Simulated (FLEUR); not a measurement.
# Magnetism of FePt against volume

Tetraferroplatinum (FePt), tetragonal, space group P4/mmm (No. 123), with a = 2.724 Å and c = 3.720 Å. Three magnetic states were followed over a range of volumes, computed with PBE in FLEUR (10 × 10 × 10 k-points); the cell was scaled and nothing relaxed.

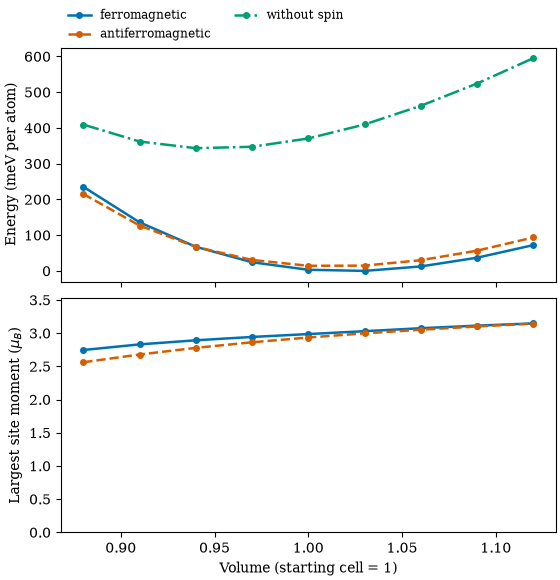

In the antiferromagnetic state all 4 magnetic neighbours at 3.85 Å are antiparallel. The lowest state changes with volume, from antiferromagnetic in small cells to ferromagnetic in large ones; the curves cross between 0.94 and 0.97. In the ferromagnetic state the largest moment grows from 2.75 to 3.15 μB as the cell expands from 0.88 to 1.12. The magnetic state wants more room: its energy is lowest near 1.02, that without spin near 0.95. This is the magnetovolume effect. In experiment too, the crystal is a ferromagnet.

Wall times in the study that this comes from, which may hold more runs than are used here (FLEUR, SCF, FePt), all on 8 MPI ranks of AMD EPYC 7B13 (Zen 3), shared host:

| level | atoms | k-mesh | runs | wall time |
| --- | --- | --- | --- | --- |
| PBE, LAPW, spin-polarised | 2 | 10×10×10 | 9 | 16 to 18 s each |
| PBE, LAPW, spin-polarised | 4 | 10×5×10 | 9 | 41 to 52 s each |
| PBE, LAPW | 2 | 10×10×10 | 9 | 9.5 to 11 s each |
